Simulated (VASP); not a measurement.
# Mg₂Sn: electron bands

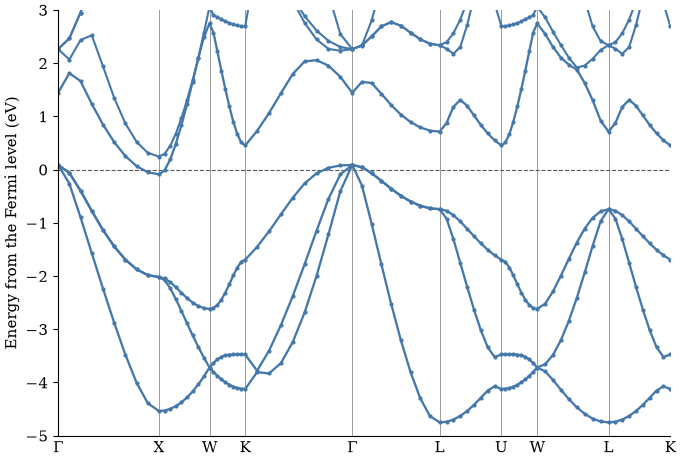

Mg₂Sn in the cubic space group Fm3̄m; a = 6.739 Å. The plot shows bands taken from an LDA calculation by VASP (a plane-wave cutoff of 350 eV and 6 × 6 × 6 k-points). Dots are the computed points. Zero is the Fermi level.

Four bands cross the Fermi level on these lines, so there is no gap. The bands overlap by only 0.18 eV, and LDA tends to make gaps too small, so the real material may have a small gap. The lowest of them runs from −4.75 eV at L to 0.09 eV at Γ. Another, higher up, runs from −3.78 eV between K and Γ (about 11 % of the way from K) to 0.09 eV at Γ. The run leaves out spin–orbit coupling, which for Sn splits and shifts bands noticeably.

Cost of the run (VASP, SCF and bands, LDA, Mg2Sn, 3 atoms, k-mesh 6×6×6, cutoff 350 eV): 20 s of wall time on 4 MPI ranks of AMD EPYC 7R43 (Zen 3), shared host.
